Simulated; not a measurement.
# Cu_i (void) in MgF2 (P4_2/mnm): charge-transition levels and formation energies

Wanted: the transition levels of a interstitial in MgF2 (P4_2/mnm), from a cell of 72 host atoms with 1 Cu put in.

Main program and level: unnamed code; place-levels on PBEsol runs: charge-transition levels and formation energies with image-charge correction and potential alignment at the atomic sites; PAW set soft_1.

## (1) The structure

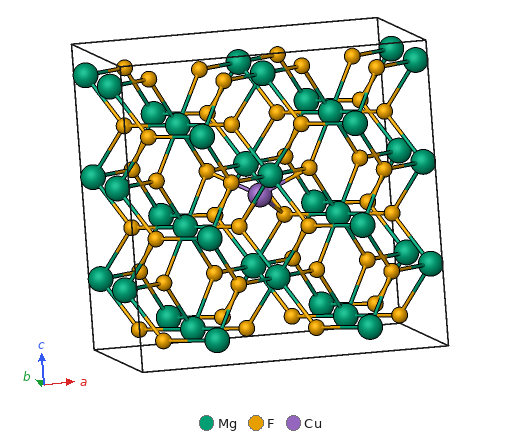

Start, viewed from a free direction; magnesium teal, fluorine orange, copper purple. Some periodic images of atoms are drawn too.

The cell holds 73 atoms: 24 Mg, 48 F and 1 Cu. Its edges and angles: a = 9.279 Å, b = 9.279 Å, c = 9.191 Å, α = 90.0°, β = 90.0°, γ = 90.0°. It derives from MgF2 (space group P4_2/mnm). Nearest the centre at fractional (0.000, 0.250, 0.250): Cu73 at 0.00 Å, F6 at 1.84 Å, F45 at 1.84 Å, F40 at 1.84 Å, F11 at 1.84 Å, Mg26 at 2.44 Å, Mg8 at 2.44 Å, Mg37 at 2.44 Å.

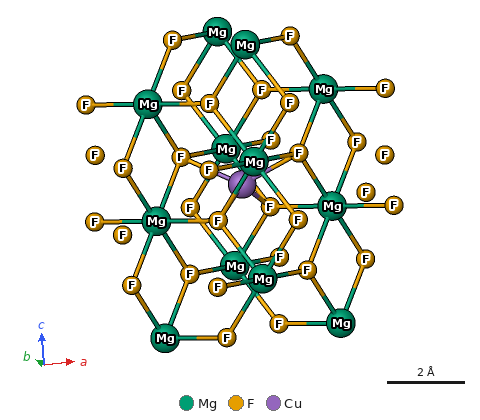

The atoms within 5 Å of the centre. Bonds to atoms that aren't drawn are left out.

Coordinates:

```xyz
73
Lattice="9.2787 0.0000 0.0000 0.0000 9.2787 0.0000 0.0000 0.0000 9.1909" Properties=species:S:1:pos:R:3 pbc="T T T"
Mg    2.3197    2.3197    1.5318
Mg    0.0000    0.0000    0.0000
F     3.2315    3.2315    0.0000
F     3.7276    0.9118    1.5318
F     1.4079    1.4079    0.0000
F     0.9118    3.7276    1.5318
Mg    2.3197    2.3197    4.5955
Mg    0.0000    0.0000    3.0636
F     3.2315    3.2315    3.0636
F     3.7276    0.9118    4.5955
F     1.4079    1.4079    3.0636
F     0.9118    3.7276    4.5955
Mg    2.3197    2.3197    7.6591
Mg    0.0000    0.0000    6.1273
F     3.2315    3.2315    6.1273
F     3.7276    0.9118    7.6591
F     1.4079    1.4079    6.1273
F     0.9118    3.7276    7.6591
Mg    2.3197    6.9591    1.5318
Mg    0.0000    4.6394    0.0000
F     3.2315    7.8709    0.0000
F     3.7276    5.5512    1.5318
F     1.4079    6.0472    0.0000
F     0.9118    8.3669    1.5318
Mg    2.3197    6.9591    4.5955
Mg    0.0000    4.6394    3.0636
F     3.2315    7.8709    3.0636
F     3.7276    5.5512    4.5955
F     1.4079    6.0472    3.0636
F     0.9118    8.3669    4.5955
Mg    2.3197    6.9591    7.6591
Mg    0.0000    4.6394    6.1273
F     3.2315    7.8709    6.1273
F     3.7276    5.5512    7.6591
F     1.4079    6.0472    6.1273
F     0.9118    8.3669    7.6591
Mg    6.9591    2.3197    1.5318
Mg    4.6394    0.0000    0.0000
F     7.8709    3.2315    0.0000
F     8.3669    0.9118    1.5318
F     6.0472    1.4079    0.0000
F     5.5512    3.7276    1.5318
Mg    6.9591    2.3197    4.5955
Mg    4.6394    0.0000    3.0636
F     7.8709    3.2315    3.0636
F     8.3669    0.9118    4.5955
F     6.0472    1.4079    3.0636
F     5.5512    3.7276    4.5955
Mg    6.9591    2.3197    7.6591
Mg    4.6394    0.0000    6.1273
F     7.8709    3.2315    6.1273
F     8.3669    0.9118    7.6591
F     6.0472    1.4079    6.1273
F     5.5512    3.7276    7.6591
Mg    6.9591    6.9591    1.5318
Mg    4.6394    4.6394    0.0000
F     7.8709    7.8709    0.0000
F     8.3669    5.5512    1.5318
F     6.0472    6.0472    0.0000
F     5.5512    8.3669    1.5318
Mg    6.9591    6.9591    4.5955
Mg    4.6394    4.6394    3.0636
F     7.8709    7.8709    3.0636
F     8.3669    5.5512    4.5955
F     6.0472    6.0472    3.0636
F     5.5512    8.3669    4.5955
Mg    6.9591    6.9591    7.6591
Mg    4.6394    4.6394    6.1273
F     7.8709    7.8709    6.1273
F     8.3669    5.5512    7.6591
F     6.0472    6.0472    6.1273
F     5.5512    8.3669    7.6591
Cu    0.0000    2.3197    2.2977
```

Known beforehand: the electronic dielectric constant, (2.03, 2.03, 2.06), and the static one, (5.73, 5.73, 4.84), from a response run on this crystal (DFPT, PBEsol) at that run's own cell.

The cell's shortest repeat is 9.2 Å.

## (2) Charge states

Levels follow from differences of total energies between charge states, each relaxed by itself.

Each atom starts 0.05 Å or so off its site in a random direction: a symmetric start keeps its symmetry, and would miss off-centre moves and Jahn–Teller distortions. Forces are taken at one point at (¼, ¼, ¼). The cell holds 1 electron fewer than the neutral one, with a uniform background that keeps it neutral on the whole.

The sampling was tested on the host first: at the k-points planned (1x1x1 shifted 0.25 0.25 0.25) its energy lies 0.000 eV an atom from the dense-mesh value, under the bound of 0.02 eV set for this test; that bounds the host's error, not the defect's.

One of the inputs; charge, spin and start change from state to state.

qp1.relax/input.yaml reads:

```yaml
crystal:
  lattice:
    - [4.63936861, 0.0, 0.0]
    - [0.0, 4.63936861, 0.0]
    - [0.0, 0.0, 3.06364118]
  atoms:
    - { symbol: Mg, position: [0.5, 0.5, 0.5] }
    - { symbol: Mg, position: [0.0, 0.0, 0.0] }
    - { symbol: F, position: [0.69653738, 0.69653738, 0.0] }
    - { symbol: F, position: [0.80346262, 0.19653738, 0.5] }
    - { symbol: F, position: [0.30346262, 0.30346262, 0.0] }
    - { symbol: F, position: [0.19653738, 0.80346262, 0.5] }
  supercell: [2, 2, 3]
  defects: [{ interstitial: { symbol: Cu, position: [0.0, 0.25, 0.25] } }]
total_charge: 1
basis:
  ecutwfc: 420
  xc_grid: 2
hamiltonian:
  xc: pbesol
  pseudopotentials: { kind: paw, paw: { folder: soft_1 }, xc_functional: pbe }
kpoints:
  mp_grid: { grid: [1, 1, 1], shift: [0.25, 0.25, 0.25] }
scf:
  occupations: { method: fixed }
  max_iter: 80
output:
  forces: true
  charged_corrections: { epsilon: [2.03, 2.03, 2.06], static_epsilon: [5.73, 5.73, 4.84] }
relax:
  f_tol: 0.02
  max_steps: 80
  random_displacement: { amplitude: 0.05, seed: 320 }
checkpoint:
  write: "../qp1.relax.run"
  compress: false
  write_wavefunctions: true
  write_every: 100000
```

Command:

```bash
> dft run input.yaml --threads 4 --pin off --max-ram 7536MiB --backend cpu --events-out ev --progress --plain --runs-dir out
```

The relaxed structure is kept and the sampling changed to a 2×2×2 shifted mesh.

The run of this state that the levels use, under PBEsol:

qp1.point/input.yaml reads:

```yaml
crystal:
  checkpoint: "../qp1.relax.run"
  host: checkpoint
total_charge: 1
basis:
  ecutwfc: 420
  xc_grid: 2
hamiltonian:
  xc: pbesol
  pseudopotentials: { kind: paw, paw: { folder: soft_1 }, xc_functional: pbe }
kpoints:
  mp_grid: { grid: [2, 2, 2], shift: [0.5, 0.5, 0.5] }
scf:
  occupations: { method: fermi_dirac, width: 0.01 }
  max_iter: 80
output:
  forces: true
  eigenvalues: true
  charged_corrections:
    epsilon: [2.03, 2.03, 2.06]
    static_epsilon: [5.73, 5.73, 4.84]
    defect_position: [0.0, 0.25, 0.25]
  eigenstates: { localisation: true }
  populations: true
  band_densities: [{ bands: [v1, v1] }, { bands: [c1, c1] }]
  write_density: true
  write_potential: true
  volumetric_format: npy
  elf: true
checkpoint:
  read: "../qp1.relax.run"
  write: "../qp1.point.run"
  compress: false
  write_wavefunctions: false
  write_every: 100000
```

Relaxations under PBEsol at one point at (¼, ¼, ¼); times on 4 threads of Arm Neoverse V1, shared host:

```
charge  moment (μB)  occupations    outcome  steps  largest displacement against the far atoms (Å)     time
     0            1        fixed  converged      6                                            0.35  3.5 min
    +1            0        fixed  converged      8                                            0.76  2.4 min
    +2            1        fixed  converged      8                                            0.76  5.9 min
```

Single points under PBEsol at a 2×2×2 shifted mesh; times on 4 threads of Arm Neoverse V1, shared host:

```
charge  moment (μB)  occupations    outcome     time
     0            1  fermi-dirac  converged    4 min
    +1            0  fermi-dirac  converged  1.8 min
    +2            1  fermi-dirac  converged  3.6 min
```

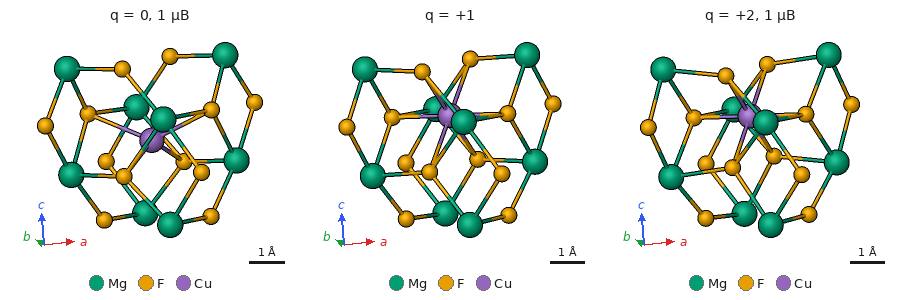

The structures near the centre after relaxation with PBEsol, by charge.

Distances (Å) from Cu73 to the nearest atoms after relaxation with PBEsol:

```
charge  moment (μB)      1.      2.      3.      4.       5.       6.
     0            1  F 2.18  F 2.18  F 2.19  F 2.19  Mg 2.59  Mg 2.59
    +1            0  F 1.89  F 1.89  F 2.30  F 2.30   F 2.30   F 2.30
    +2            1  F 1.84  F 1.84  F 2.09  F 2.09   F 2.09   F 2.09
```

## (3) place-levels, PBEsol

A charged cell interacts with its images and the background, and its potential has another zero than the host's. place-levels removes the first by a point-charge model, screened by the static dielectric constant since the ions have relaxed around the charge, and the second by comparing potentials at atoms far from the defect.

The host is a run of the defect-free crystal in the same cutoffs, grids and k-points, so that basis and sampling errors cancel in part in the differences. Its band edges come from a run of the primitive cell that searches the zone for them. The host is run in a cell of 18 atoms on a matching mesh. Chemical potentials are energies per atom of Cu (fcc), run with the same functional and cutoff.

levels.point.yaml reads:

```yaml
host:
  run: host.point.run
  levels_from: { run: edges.point.run }
states: [q0_M1.point.run, qp1.point.run, qp2_M1.point.run]
geometry_from:
  q0_M1.point.run: q0_M1.relax.run
  qp1.point.run: qp1.relax.run
  qp2_M1.point.run: qp2_M1.relax.run
  host.point.run: host.relax.run
chemical_potentials:
  Cu:
    energy: -6588.779744
    dataset: "<sha256 of the dataset>"
epsilon: [2.03, 2.03, 2.06]
static_epsilon: [5.73, 5.73, 4.84]
vertical:
  - { from: qp1.point.run, to: qp1.point_neutral.run }
  - { from: qp2_M1.point.run, to: qp2_M1.point_neutral.run }
```

Command:

```bash
> dft place-levels levels.point.yaml -- --threads 4 --pin off --max-ram 7536MiB
```

Numbers of over 12 decimals in the logs are rounded to 6 here.

Log:

```text
[... repeated set-up lines and file paths are left out, and long positions are rounded to six places ...]
(+2/+1) 1.600 eV above the valence edge, 5.287 eV under the conduction edge
(+1/0) 5.834 eV above the valence edge, 1.053 eV under the conduction edge
formation energy of charge +2: -1.533 eV with the Fermi level at the valence edge
formation energy of charge +1: +0.067 eV with the Fermi level at the valence edge
formation energy of charge 0: +5.902 eV with the Fermi level at the valence edge
vertical +1 to 0: no energy, since no alignment is typed
  the change from vertical[0].from (qp1.point.run) to vertical[0].to (qp1.point_neutral.run): by its potential at epsilon [2.03, 2.03, 2.06] it stands at 0.000 0.250 0.332, with an rms radius of about 3.7 Å (2.2 2.2 2.1 Å across the planes of the cell's [...]
vertical +2 to 0: no energy, since no alignment is typed
  the change from vertical[1].from (qp2_M1.point.run) to vertical[1].to (qp2_M1.point_neutral.run): by its potential at epsilon [2.03, 2.03, 2.06] it stands at 1.000 0.249 0.332, with an rms radius of about 3.4 Å (1.9 2.0 1.9 Å across the planes of the cell's [...]
  edges by pbesol of host.levels_from (edges.point.run), its mesh sampled to repeats of 27.57 Å (the valence edge +0.099 eV and the conduction edge -0.585 eV from those of the host's own run), gap 6.887 eV; the host is sampled to repeats of 26.12 Å
  the defect's cells are sampled to repeats of 26.12 Å, like sampling
  charge +2: -91025.4948 eV with its correction of +2.179 eV, at epsilon [5.73, 5.73, 4.84], aligned at sites: +0.2758 eV, mean over 36 atomic sites at or beyond 4.60 Å from the defect at [0.0000, 0.2500, 0.2500], with -0.000000 for the charge's moments and [...]
  charge +1: -91021.6896 eV with its correction of +0.696 eV, at epsilon [5.73, 5.73, 4.84], aligned at sites: +0.2892 eV, mean over 36 atomic sites at or beyond 4.60 Å from the defect at [0.0000, 0.2500, 0.2500], with -0.000000 for the charge's moments and [...]
  charge 0: +0.000 eV for its dipole among its images, +0.000 omitted
  of states[2] (qp2_M1.point.run): it parts from the run at its places by a charge that spreads by about 2 Å along one vector (1.6 Å or more is wide), by its potential at epsilon [2.03, 2.03, 2.06], taken for that of held ions (one typed too small widens it), [...]
  of states[1] (qp1.point.run): it parts from the run at its places by a charge that spreads by about 2.2 Å along one vector (1.6 Å or more is wide), by its potential at epsilon [2.03, 2.03, 2.06], taken for that of held ions (one typed too small widens it), [...]
  of states[0] (q0_M1.point.run): its displacements don't fall off away from the defect: farther atoms stand 0.03 Å off the host's places. [...]
  of vertical[0].from (qp1.point.run): its displacements don't fall off away from the defect: farther atoms stand 0.03 Å off the host's places. [...]
  of vertical[0].to (qp1.point_neutral.run): its displacements don't fall off away from the defect: farther atoms stand 0.03 Å off the host's places. [...]
  of vertical[1].from (qp2_M1.point.run): its displacements don't fall off away from the defect: farther atoms stand 0.055 Å off the host's places. [...]
  of vertical[1].to (qp2_M1.point_neutral.run): its displacements don't fall off away from the defect: farther atoms stand 0.055 Å off the host's places. [...]
```

Wall time 0.39 s (4 threads of Arm Neoverse V1, shared host).

Levels between the charges placed, in eV above the valence top:

```
        gap (eV)  (+2/+1)  (+1/0)
PBEsol      6.89     1.60    5.83
```

Corrections by state:

```
charge  moment (μB)  image terms and alignment (eV)  band filling (eV)                               ε used  over the lowest of its charge, as the program ranks them, band filling apart (eV)
    +2          1.0                           2.179                  -  principal values (4.84, 5.73, 5.73)                                                                              0.000
    +1          0.0                           0.696                  -  principal values (4.84, 5.73, 5.73)                                                                              0.000
     0          1.0                           0.000                  -                                    -                                                                              0.000
```

The charged structures listed were also run neutral, and place-levels reads from each pair, by the potential or the spins, how wide the charge is by which they differ; that can be the carrier of either run.

```
charge  rms radius (Å)  spread where it is widest against the cell (Å)  wide from (Å)  reading
    +2             3.4                                            2.00           1.61     wide
    +1             3.7                                            2.16           1.61     wide
```

The neutral runs of these pairs need not share the spin of the lowest neutral state, and very wide values only mean spread over the cell.

From the program's caveats on the states, each cut to its opening words:

- charge +2 (1 μB): it parts from the run at its places by a charge that spreads by about 2 Å along one vector (1.6 Å or more is wide), by its potential at epsilon [2.03, 2.03, [...]
- charge +2 (1 μB): its displacements don't fall off away from the defect: farther atoms stand 0.055 Å off the host's places
- charge +2 (1 μB), 0 (1 μB): flagged: stability check not made
- charge +1: it parts from the run at its places by a charge that spreads by about 2.2 Å along one vector (1.6 Å or more is wide), by its potential at epsilon [2.03, 2.03, [...]
- charge +1, 0 (1 μB): its displacements don't fall off away from the defect: farther atoms stand 0.03 Å off the host's places

Chemical potentials of the elements' reference phases, run alike. Formation energy by charge state (elemental references; gap 6.89 eV):

```
charge  at valence top (eV)  at conduction bottom (eV)  correction included (eV)
    +2                -1.53                      12.24                      2.18
    +1                 0.07                       6.95                      0.70
     0                 5.90                       5.90                      0.00
```

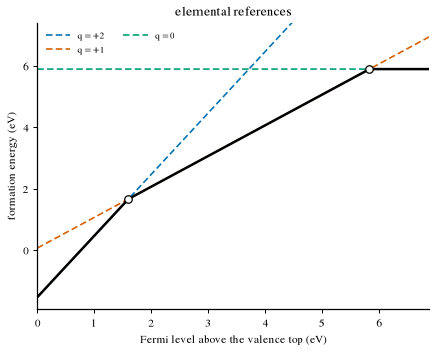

Formation energy against Fermi level; the thick line follows the lowest charge state and circles mark the transition levels.

Charge transition levels, in eV, zero at the valence-band top of the host:

```
             conduction bottom  valence top
Cu_i (void)               6.89         0.00
```

```
               level  energy (eV)
Cu_i (void)  (+2/+1)         1.60
Cu_i (void)   (+1/0)         5.83
```

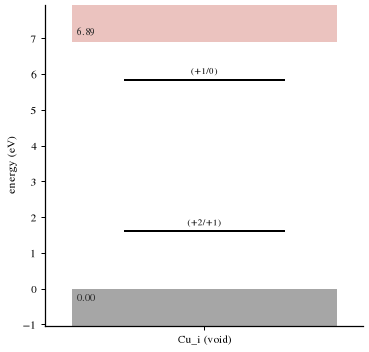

Charge transition levels. Shaded: valence and conduction bands.

## (4) Effect of the sampling

The relaxations' own energies give the levels at their sampling, for comparison.

levels.relax_mesh.yaml reads:

```yaml
host:
  run: host.relax.run
  levels_from: { run: edges.relax.run }
states: [q0_M1.relax.run, qp1.relax.run, qp2_M1.relax.run]
chemical_potentials:
  Cu:
    energy: -6588.779744
    dataset: "<sha256 of the dataset>"
```

Command:

```bash
> dft place-levels levels.relax_mesh.yaml -- --threads 4 --pin off --max-ram 7536MiB
```

Log:

```text
(+2/+1) 1.600 eV above the valence edge, 5.287 eV under the conduction edge
(+1/0) 5.834 eV above the valence edge, 1.053 eV under the conduction edge
formation energy of charge +2: -1.533 eV with the Fermi level at the valence edge
formation energy of charge +1: +0.068 eV with the Fermi level at the valence edge
formation energy of charge 0: +5.902 eV with the Fermi level at the valence edge
  edges by pbesol of host.levels_from (edges.relax.run), its mesh sampled to repeats of 27.57 Å (the valence edge +0.099 eV and the conduction edge -0.585 eV from those of the host's own run), gap 6.887 eV; the host is sampled to repeats of 13.06 Å
[... the lines on each state left out ...]
```

The job ended after 0.14 s (4 threads).

Levels between neighbouring charges, in eV above the valence top:

```
                        gap (eV)  (+2/+1)  (+1/0)
one point at (¼, ¼, ¼)      6.89     1.60    5.83
  a 2×2×2 shifted mesh      6.89     1.60    5.83
```

Going from one point at (¼, ¼, ¼) to a 2×2×2 shifted mesh moves the levels that carry no band-filling term by up to 0.00 eV and formation energies against the elements by up to 0.00 eV.

## (5) Summary of results

| Item | Value |
| --- | --- |
| gap of the host | 6.89 eV (PBEsol) |
| level (plus 2/plus 1) | 1.60 eV above the valence top |
| level (plus 1/0) | 5.83 eV above the valence top |
| lowest of the charges placed, just above the valence top (0.02 eV) | +2 |
| lowest of the charges placed, just below the conduction bottom (0.02 eV) | 0 |
| lowest formation energy at mid-gap of the charges run, elemental references | 3.51 eV |

**Reading.** Of the charges placed (0, +1 and +2), the lowest changes at 1.60 eV (+2/+1) and 5.83 eV (+1/0) above the valence top, in a gap of 6.89 eV. Charges above +2 and below 0 were not placed, so these runs say nothing of levels that involve them. States placed: +2 at 1 μB; +1 at 0 μB; 0 at 1 μB. Other spin states or structures, where not listed, weren't placed. Corrections reach 2.2 eV, so the cell is small for these charges and their levels are rough. Cu is taken at its element; compounds, which aren't counted here, bound the chemical potentials and would shift these formation energies. Going from one point at (¼, ¼, ¼) to a 2×2×2 shifted mesh moves the levels that carry no band-filling term by up to 0.00 eV and formation energies against the elements by up to 0.00 eV. Limits: PBEsol makes the gap too small and tends to spread out bound carriers; where a gas molecule sets a chemical potential or the host's formation energy, its binding is uncorrected.

[Logs are printed without paths, hosts, clocks, repeated set-up lines and the standing remarks that a program may print on its own settings, such as how far it seeks lower states.]

[Hosts, paths, dates, database ids (printed as entryN), source tags and the programs' standing remarks are cut or masked in the printed files.]

[Where a table of states has a column of steps, it counts the stored structures, which are thinned; the runs took as many ionic steps or more.]

[A defect's name tells the site on which it was built; relaxed atoms can leave that site.]

[For some hosts the program warned that the k-mesh of the response run may be too coarse for force constants and the static dielectric constant; such warnings are not shown here.]
